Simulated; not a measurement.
## Charge state +1 of V_B in BP (F-43m)

Aim: the structure, spin and electronic states of V_B in BP (F-43m) with charge +1. The model is a cell of 54 host atoms with 1 B taken out.

Main program and level: unnamed code; plane-wave PAW DFT, r2SCAN; relaxation and single points of a defect supercell at fixed charge in a uniform background.

### 1. The structure

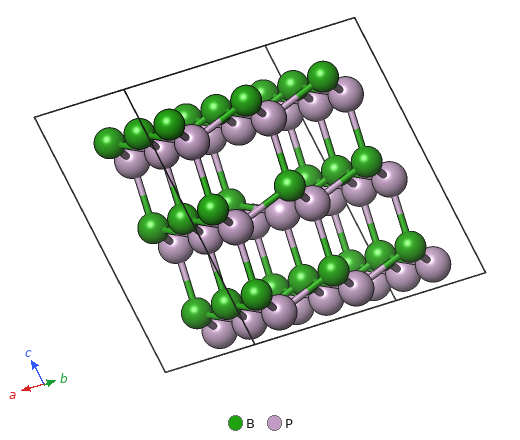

The cell as given, slightly off an axis (boron green, phosphorus pink).

The cell holds 53 atoms: 26 B and 27 P. Its edges and angles: a = 9.479 Å, b = 9.479 Å, c = 9.479 Å, α = 60.0°, β = 60.0°, γ = 60.0°. It derives from BP (space group F-43m). Nearest the centre at fractional (0.667, 0.333, 0.667): P22 at 1.93 Å, P40 at 1.93 Å, P28 at 1.93 Å, P24 at 1.93 Å, B41 at 3.16 Å, B37 at 3.16 Å, B35 at 3.16 Å, B43 at 3.16 Å. The cell carries charge +1.

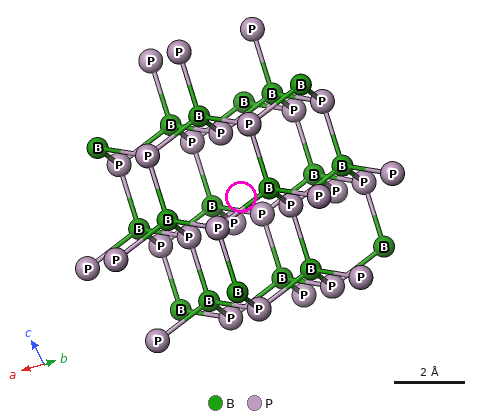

The atoms within 5 Å of the centre. A ring marks the centre wherever it is empty.

Structure file:

```xyz
53
Lattice="0.0000 6.7025 6.7025 6.7025 0.0000 6.7025 6.7025 6.7025 0.0000" Properties=species:S:1:pos:R:3 pbc="T T T"
B     0.0000    0.0000    0.0000
P     3.3512    3.3512    3.3512
B     2.2342    2.2342    0.0000
P     5.5854    5.5854    3.3512
B     4.4683    4.4683    0.0000
P     7.8196    7.8196    3.3512
B     2.2342    0.0000    2.2342
P     5.5854    3.3512    5.5854
B     4.4683    2.2342    2.2342
P     7.8196    5.5854    5.5854
B     6.7025    4.4683    2.2342
P    10.0537    7.8196    5.5854
B     4.4683    0.0000    4.4683
P     7.8196    3.3512    7.8196
B     6.7025    2.2342    4.4683
P    10.0537    5.5854    7.8196
B     8.9367    4.4683    4.4683
P    12.2879    7.8196    7.8196
B     0.0000    2.2342    2.2342
P     3.3512    5.5854    5.5854
B     2.2342    4.4683    2.2342
P     5.5854    7.8196    5.5854
B     4.4683    6.7025    2.2342
P     7.8196   10.0537    5.5854
B     2.2342    2.2342    4.4683
P     5.5854    5.5854    7.8196
B     4.4683    4.4683    4.4683
P     7.8196    7.8196    7.8196
B     6.7025    6.7025    4.4683
P    10.0537   10.0537    7.8196
B     4.4683    2.2342    6.7025
P     7.8196    5.5854   10.0537
B     6.7025    4.4683    6.7025
P    10.0537    7.8196   10.0537
B     8.9367    6.7025    6.7025
P    12.2879   10.0537   10.0537
B     0.0000    4.4683    4.4683
P     3.3512    7.8196    7.8196
B     2.2342    6.7025    4.4683
P     5.5854   10.0537    7.8196
B     4.4683    8.9367    4.4683
P     7.8196   12.2879    7.8196
B     2.2342    4.4683    6.7025
P     5.5854    7.8196   10.0537
B     4.4683    6.7025    6.7025
P     7.8196   10.0537   10.0537
P    10.0537   12.2879   10.0537
B     4.4683    4.4683    8.9367
P     7.8196    7.8196   12.2879
B     6.7025    6.7025    8.9367
P    10.0537   10.0537   12.2879
B     8.9367    8.9367    8.9367
P    12.2879   12.2879   12.2879
```

Screening for the image-charge correction: ε∞ = 9.31, ε0 = 9.42, computed on the host (DFPT, PBEsol, on the r2SCAN cell), and a cell off the functional's own equilibrium shifts the ionic part.

The relaxed host is scaled by −1.5 % along all axes; the dielectric constants are those of the unstrained host.

The cell's shortest repeat is 9.5 Å.

### 2. Geometry, r2SCAN

Random displacements of about 0.05 Å break the site symmetry at the start, so that the relaxation can reach a distorted minimum if there is one. Forces are taken on a 2×2×2 shifted mesh. The cell holds 1 electron fewer than the neutral one, with a uniform background that keeps it neutral on the whole.

Input file qp1.relax/input.yaml:

```yaml
crystal:
  lattice:
    - [0.0, 2.23416263, 2.23416263]
    - [2.23416263, 0.0, 2.23416263]
    - [2.23416263, 2.23416263, 0.0]
  atoms:
    - { symbol: B, position: [0.0, 0.0, 0.0] }
    - { symbol: P, position: [0.75, 0.75, 0.75] }
  supercell: [3, 3, 3]
  defects: [{ vacancy: 46 }]
total_charge: 1
basis:
  ecutwfc: 500
  xc_grid: 2
hamiltonian:
  xc: r2scan
  pseudopotentials: { kind: paw, paw: { folder: soft_1 } }
kpoints:
  mp_grid: { grid: [2, 2, 2], shift: [0.5, 0.5, 0.5] }
scf:
  occupations: { method: fixed }
  max_iter: 80
output:
  forces: true
  charged_corrections: { epsilon: 9.31, static_epsilon: 9.42 }
relax:
  f_tol: 0.02
  max_steps: 80
  random_displacement: { amplitude: 0.05, seed: 8800 }
checkpoint:
  write: "../qp1.relax.run"
  compress: false
  write_wavefunctions: true
  write_every: 100000
```

Command:

```
$ dft run input.yaml --threads 8 --pin off --max-ram 15073MiB --backend cpu --events-out ev --progress --plain --runs-dir out
```

Numbers of over 12 decimals in the logs are rounded to 6 here.

The program printed:

```text
[... repeated set-up lines and file paths are left out, and long positions are rounded to six places ...]
Engine: dft, x86_64-unknown-linux-gnu
Pseudopotentials: kind: paw
Pseudopotential: B, paw, valence charge 3, recommended cutoff 500 eV (meta_gga), soft_1/B.paw
Pseudopotential: P, paw, valence charge 5, recommended cutoff 500 eV (meta_gga), soft_1/P.paw
Functional definition: r2SCAN
  parameter k0 = 0.174
  parameter k1 = 0.065
  parameter a1 = 4.9479
  exchange = r2scan_x(k0 = k0, k1 = k1, a1 = a1)
  correlation = r2scan_c
Crystal: 53 atoms, lattice volume = 602.196 Å³
Basis set: ecut = 500 eV, 15353 PW (Γ), exchange–correlation on 144×144×144 points (8 copies of the dense FFT grid, shifted against one another)
Bands: 159, of which v1, the nominal top of the filled ones, is band 106 counted from 1 (105 counted from 0)
Symmetry: 1 space group operations
k-points: 4 of 8 (time reversal used)
Non-local potential: B, projectors of the file, l = 0: 2, l = 1: 2, l = 2: 1
Non-local potential: P, projectors of the file, l = 0: 2, l = 1: 2, l = 2: 1
PAW form: soft (Blöchl's): semilocal exchange-correlation on the pseudo side does not see the compensation charge
PAW frozen core: B, regenerated for the run's functional (the file was generated under x = pbe(κ = 0.804, μ = 0.219515), c = pbe(β = 0.066725))
PAW frozen core: P, regenerated for the run's functional (the file was generated under x = pbe(κ = 0.804, μ = 0.219515), c = pbe(β = 0.066725))
PAW one-centre angular grid: B, 302 points (default); XC on 223 of its mesh's 2233 points in the sphere
PAW one-centre angular grid: P, 302 points (default); XC on 160 Gauss nodes
Initial density: superposition of atomic densities (chi_scale 0.1, normalization cell, long waves kept (reshape's long-wave potential 0.02 eV rms))
Initial wavefunctions: pseudopotential atomic-orbital guess
Functional: x = r2scan, c = r2scan; τ floored in thin density (d = 2e-4 eV/Å³)
SCF iter   1: F=—  HF=-24610.357435 eV  |F-HF|=—  |Δ(HF+E_count)|=         —  Δρ=9.22e-2  dr2=5.95e1  dr2_τ=6.31e0  ethr=3.10e-3  ⟨swp⟩=5.0  Hψ=2266  notcnv=0  defer=199
preconditioner: auto → Resta (q_TF=auto, 2.293 Å⁻¹)  ε∞=4.5  [insulator: Δε(μ)=0.214 eV  Ē_g=11.838 eV  n_scr=112 (ndim 8)  ℏωp=22.0 eV  f_vac=0.000  ε∞_Penn≈4.5]
SCF iter   2: F=—  HF=-24598.753454 eV  |F-HF|=—  |Δ(HF+E_count)|=    1.16e1  Δρ=4.45e-2  dr2=1.17e1  dr2_τ=2.75e-1  ethr=3.10e-3  ⟨swp⟩=3.0  Hψ=1108  notcnv=0  defer=204
SCF iter   3: F=—  HF=-24597.501288 eV  |F-HF|=—  |Δ(HF+E_count)|=    1.25e0  Δρ=9.56e-3  dr2=5.80e-1  dr2_τ=1.65e-2  ethr=3.10e-3  ⟨swp⟩=3.0  Hψ=1100  notcnv=0  defer=204
SCF iter   4: F=—  HF=-24597.532747 eV  |F-HF|=—  |Δ(HF+E_count)|=   3.15e-2  Δρ=1.51e-3  dr2=1.58e-2  dr2_τ=1.00e-3  ethr=2.74e-4  ⟨swp⟩=3.0  Hψ=887  notcnv=0  defer=204
SCF iter   5: F=—  HF=-24597.537054 eV  |F-HF|=—  |Δ(HF+E_count)|=   4.31e-3  Δρ=5.41e-4  dr2=3.91e-3  dr2_τ=1.41e-4  ethr=7.47e-6  ⟨swp⟩=3.5  Hψ=969  notcnv=0  defer=204
SCF iter   6: F=—  HF=-24597.536662 eV  |F-HF|=—  |Δ(HF+E_count)|=   3.92e-4  Δρ=1.37e-4  dr2=1.03e-4  dr2_τ=6.38e-6  ethr=1.84e-6  ⟨swp⟩=2.0  Hψ=733  notcnv=0  defer=204
SCF iter   7: F=-24597.536695 eV  HF=-24597.536697 eV  |F-HF|=1.46e-6  |Δ(HF+E_count)|=   3.45e-5  Δρ=2.82e-5  dr2=5.29e-6  dr2_τ=3.25e-7  ethr=4.72e-9  ⟨swp⟩=3.8  Hψ=2398  notcnv=0
SCF 1 converged in 7 iterations: F = -24597.536695 eV  dr2 = 5.29e-6
  greatest PAW one-centre occupation: 0.783 electrons in one spin orbital (limit 2), on the P atom at site 23 (counted from 0), in its partial waves of l = 0
relax step   1: F+E_penalty+E_count = -24597.53669530 eV  Δ(F+E_penalty+E_count) = +0.000e0 eV  max|allowed force component| = 1.739e0 eV/Å  Δτ_max = 0.0000 Å  (7 SCF iters, dr2 threshold 1.00e-5 eV, accepted)
[... the SCF cycles and remarks between the steps are left out from here to the last step ...]
relax step   2: F+E_penalty+E_count = -24598.85979015 eV  Δ(F+E_penalty+E_count) = -1.323e0 eV  max|allowed force component| = 9.827e-1 eV/Å  Δτ_max = 0.0614 Å  (5 SCF iters, dr2 threshold 1.00e-4 eV, accepted)
relax step   3: F+E_penalty+E_count = -24599.15960699 eV  Δ(F+E_penalty+E_count) = -2.998e-1 eV  max|allowed force component| = 4.012e-1 eV/Å  Δτ_max = 0.1689 Å  (5 SCF iters, dr2 threshold 6.04e-5 eV, accepted)
relax step   4: F+E_penalty+E_count = -24599.23341275 eV  Δ(F+E_penalty+E_count) = -7.381e-2 eV  max|allowed force component| = 6.966e-2 eV/Å  Δτ_max = 0.1655 Å  (5 SCF iters, dr2 threshold 2.68e-5 eV, accepted)
relax step   5: F+E_penalty+E_count = -24599.22832594 eV  Δ(F+E_penalty+E_count) = +5.087e-3 eV  max|allowed force component| = 1.442e-1 eV/Å  Δτ_max = 0.0483 Å  (6 SCF iters, rejected (line search))
SCF iter   1: F=—  HF=-24599.233018 eV  |F-HF|=—  |Δ(HF+E_count)|=         —  Δρ=7.80e-4  dr2=3.94e-3  dr2_τ=2.19e-3  ethr=1.60e-5  ⟨swp⟩=6.0  Hψ=1314  notcnv=0  defer=204
SCF iter   2: F=—  HF=-24599.235721 eV  |F-HF|=—  |Δ(HF+E_count)|=   2.70e-3  Δρ=4.19e-4  dr2=7.91e-4  dr2_τ=9.15e-6  ethr=1.86e-6  ⟨swp⟩=2.0  Hψ=1023  notcnv=0  defer=204
SCF iter   3: F=—  HF=-24599.235695 eV  |F-HF|=—  |Δ(HF+E_count)|=   2.60e-5  Δρ=7.37e-5  dr2=2.38e-5  dr2_τ=9.08e-7  ethr=3.73e-7  ⟨swp⟩=2.2  Hψ=756  notcnv=0  defer=204
SCF iter   4: F=—  HF=-24599.235524 eV  |F-HF|=—  |Δ(HF+E_count)|=   1.71e-4  Δρ=1.82e-5  dr2=2.22e-6  dr2_τ=1.39e-7  ethr=1.12e-8  ⟨swp⟩=2.2  Hψ=847  notcnv=0  defer=204
SCF iter   5: F=—  HF=-24599.235525 eV  |F-HF|=—  |Δ(HF+E_count)|=   5.36e-7  Δρ=4.61e-6  dr2=1.63e-7  dr2_τ=6.10e-9  ethr=1.05e-9  ⟨swp⟩=3.0  Hψ=878  notcnv=0  defer=204
SCF iter   6: F=-24599.235525 eV  HF=-24599.235525 eV  |F-HF|=1.01e-9  |Δ(HF+E_count)|=   8.05e-8  Δρ=1.31e-6  dr2=1.69e-8  dr2_τ=6.76e-10  ethr=4.72e-11  ⟨swp⟩=5.0  Hψ=1814  notcnv=0
SCF 6 converged in 6 iterations: F = -24599.235525 eV  dr2 = 1.69e-8
relax step   6: F+E_penalty+E_count = -24599.23552473 eV  Δ(F+E_penalty+E_count) = -2.112e-3 eV  max|allowed force component| = 8.410e-3 eV/Å  Δτ_max = 0.0144 Å  (6 SCF iters, accepted)
NSCF: frozen V_eff on 4 k-points
the band table was solved once a step of the walk had ended and its energy, with any forces and stress, was formed, with the checks that follow a solve (3861 applications of the Hamiltonian). They found nothing against the state; [...]
iter 1 solved again at ethr=8.03e-12 eV; its pass at ethr=3.10e-3 eV (dr2=1.70e-8 eV) is discarded
SCF iter   1: F=—  HF=-24599.235525 eV  |F-HF|=—  |Δ(HF+E_count)|=         —  Δρ=1.32e-6  dr2=1.70e-8  dr2_τ=6.76e-10  ethr=8.03e-12  ⟨swp⟩=1.0  Hψ=1768  notcnv=0
SCF iter   2: F=-24599.235525 eV  HF=-24599.235525 eV  |F-HF|=2.76e-9  |Δ(HF+E_count)|=   3.42e-9  Δρ=7.72e-7  dr2=3.82e-9  dr2_τ=7.13e-11  ethr=8.00e-12  ⟨swp⟩=4.0  Hψ=1351  notcnv=0
SCF 7 converged in 2 iterations: F = -24599.235525 eV  dr2 = 3.82e-9
NSCF: frozen V_eff on 4 k-points
the band table was solved once a step of the walk had ended and its energy, with any forces and stress, was formed, with the checks that follow a solve (2421 applications of the Hamiltonian). They found nothing against the state; [...]
SCF converged after 2 iterations
Free energy (F): -24599.235525 eV
Harris-Foulkes:  -24599.235525 eV  (|F-HF|=2.76e-9)
Internal energy: -24599.235525 eV  (E = F + TS)
E sigma→0 (E₀):  -24599.235525 eV
Fermi energy:    9.719820 eV
--- Per-component energies (eV) ---
  E_band       = 562.498531
  E_kinetic    = 3239.787160
  E_local      = -1615.532681  (includes V_loc(G=0)·N_el)
  E_nonlocal   = 1045.930525
  E_hartree    = 471.699636
  E_xc         = -2712.715952
  E_vxc        = -2907.385716  (∫ρ·V_xc dr)
  E_paw        = -17354.615023  (= ΣΔE_a)
  E_vpaw       = -275.673417  (= ΣTr[D̂ρ^β])
  E_aug_tail   = 0.000007  (compensation charges beyond the density's cutoff)
  E_vtau       = 131.973592  (kinetic-family band-sum trace: ∫τ·v_τ [+ j·A + Jᵃ·Aᵃ] dr)
  E_ewald      = -7670.856959
  E_core_change = -2.932238  (= ΣΔE_core)
  E_smearing   = -0.000000  (= −TS)
  E_closure    = 0.000000  (closes the sum)
  E_deformation_potential = 16.774500  (in the stress; not in F)
  Σ components = -24599.235525   (vs F -24599.235525, Δ=0.00e0)
--- Forces (eV/Å), atoms counted from 1 ---
  atom   1  B     -0.00153434     0.00044297    -0.00121901
  atom   2  P     -0.00191747     0.00512409     0.00064270
  [... 2 atoms left out ...]
  atom   5  B     -0.00288749     0.00335032    -0.00308330
  [... 5 atoms left out ...]
  atom  11  B     -0.00164913     0.00039026     0.00434382
  [... 10 atoms left out ...]
  atom  22  P     -0.00386327    -0.00478913    -0.00582531
  [... 1 atom left out ...]
  atom  24  P     -0.00173292    -0.00365199     0.00743373
  atom  25  B      0.00486268    -0.00290906    -0.00398728
  [... 2 atoms left out ...]
  atom  28  P      0.00223691    -0.00034733    -0.00197644
  [... 6 atoms left out ...]
  atom  35  B     -0.00067400     0.00088147    -0.00179355
  [... 4 atoms left out ...]
  atom  40  P      0.00515072     0.00011515    -0.00130540
  [... 2 atoms left out ...]
  atom  43  B      0.00524322     0.00119583    -0.00285613
  [... 8 atoms left out ...]
  atom  52  B      0.00098940     0.00153672     0.00032326
  [... 1 atom left out ...]
  max |Σ_I F_I| component: 1.25e-3 eV/Å
--- Charged-cell corrections in eV (Makov–Payne, q = +1.000 e, ε = 9.420) ---
  F (periodic)     = -24599.235525  (uncorrected; the corrections below are reported, never added to it)
  E_corr1          = +0.261415  (monopole, q²α_M/2εL)
  F Makov-Payne    = -24598.974109  (F + E_corr1; no measured alignment; for a localised charge, not one spread in a band: unchecked)
  no potential alignment in this run, which stands beside a crystal: run the host's input off dft write-host-input, and read the two finished runs by dft place-levels (neither reads a slab, a wire or a sheet, whose cell leaves a vacuum)
--- Band table (eV) ---
  k-point 0: bands = ["-6.8309", "-5.7696", "-5.1082", "-5.1081", [... 151 left out ...] "15.7693", "16.1123", "16.1124", "16.1270"]
  k-point 1: bands = ["-6.4784", "-6.1184", "-5.7523", "-5.4403", [... 151 left out ...] "16.0313", "16.1762", "16.1896", "16.2609"]
  [... further k-points left out ...]
--- Relaxed structure (6 steps of the walk, 5 accepted, 0 SCFs on fresh bases) ---
  F+E_penalty+E_count = -24599.23552473 eV   max|allowed force component| = 8.410e-3 eV/Å
  atoms:
    - { symbol: B, position: [-0.000474, -5.3458500755565474e-6, -8.991902394195605e-5] }
    - { symbol: P, position: [0.250452, 0.249088, 0.250867] }
    [... 2 atoms left out ...]
    - { symbol: B, position: [-0.003232, 0.000674, 0.667661] }
    [... 5 atoms left out ...]
    - { symbol: B, position: [-0.003010, 0.334296, 0.667701] }
    [... 10 atoms left out ...]
    - { symbol: P, position: [0.579918, 0.246867, 0.580292] }
    [... 1 atom left out ...]
    - { symbol: P, position: [0.581882, 0.248882, 0.920560] }
    - { symbol: B, position: [0.333644, 0.334281, -0.002831] }
    [... 2 atoms left out ...]
    - { symbol: P, position: [0.581992, 0.586982, 0.582329] }
    [... 6 atoms left out ...]
    - { symbol: B, position: [0.333659, 0.663753, 0.667681] }
    [... 4 atoms left out ...]
    - { symbol: P, position: [0.920061, 0.248945, 0.582287] }
    [... 2 atoms left out ...]
    - { symbol: B, position: [0.667327, 0.334291, -0.002619] }
    [... 8 atoms left out ...]
    - { symbol: B, position: [0.667328, 0.663982, 0.667695] }
    [... 1 atom left out ...]
```

The job ended after 70 s (8 threads of Intel Xeon Platinum 8375C at 2.90GHz (Ice Lake), shared host; peak memory 3 GiB).

Relaxation path:

| step | energy less that of the first step (eV) | largest force component (eV/Å) |
| --- | --- | --- |
| 1 | 0.0000 | 1.7385 |
| 2 | -1.3231 | 0.9827 |
| 3 | -1.6229 | 0.4012 |
| 4 | -1.6967 | 0.0697 |
| 5 | -1.6916 | 0.1442 |
| 6 | -1.6988 | 0.0084 |

Relaxation step 5 was tried and not accepted.

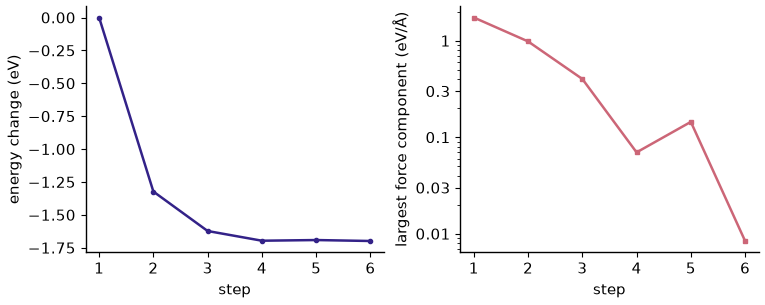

Energy and largest force along the relaxation.

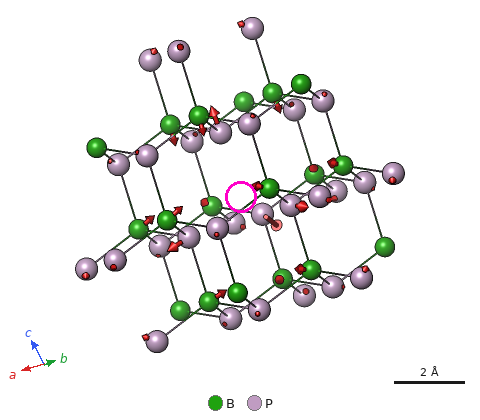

Displacements in the relaxation from the typed sites near the centre, exaggerated, the mean shift taken out; the longest in the cell stands for 0.07 Å. A ring marks the centre wherever it is empty.

The atoms that moved most (Å, from the sites as typed, ahead of the random displacement, the mean shift of all atoms taken out):

| atom | dx | dy | dz | length |
| --- | --- | --- | --- | --- |
| P22 | -0.040 | -0.040 | -0.040 | 0.069 |
| P24 | 0.020 | 0.020 | -0.013 | 0.031 |
| P40 | -0.013 | 0.019 | 0.020 | 0.030 |
| P28 | 0.019 | -0.012 | 0.019 | 0.030 |
| B50 | -0.014 | 0.012 | -0.011 | 0.022 |
| B35 | -0.011 | 0.012 | -0.014 | 0.022 |
| B5 | 0.012 | -0.012 | -0.013 | 0.022 |
| B9 | 0.012 | -0.013 | -0.011 | 0.022 |

The largest force component ends at 0.0084 eV/Å, within the tolerance of 0.02 eV/Å. The energy fell by 1.70 eV, counted from the randomly displaced start.

Neighbours of the ideal centre at the end:

| atom | distance (Å) |
| --- | --- |
| P40 | 1.961 |
| P28 | 1.963 |
| P24 | 1.965 |
| P22 | 2.009 |
| B11 | 3.141 |
| B9 | 3.141 |
| B5 | 3.141 |
| B52 | 3.142 |
| B43 | 3.142 |
| B50 | 3.142 |
| B37 | 3.143 |
| B35 | 3.144 |
| B25 | 3.145 |
| B45 | 3.153 |
| B41 | 3.154 |
| B29 | 3.155 |

(Continued in part 2 of 2.)

[Logs are printed without paths, hosts, clocks, repeated set-up lines and the standing remarks that a program may print on its own settings, such as how far it seeks lower states.]

[Hosts, paths, dates, database ids (printed as entryN), source tags and the programs' standing remarks are cut or masked in the printed files.]

[A defect's name tells the site on which it was built; relaxed atoms can leave that site.]

[For some hosts the program warned that the k-mesh of the response run may be too coarse for force constants and the static dielectric constant; such warnings are not shown here.]
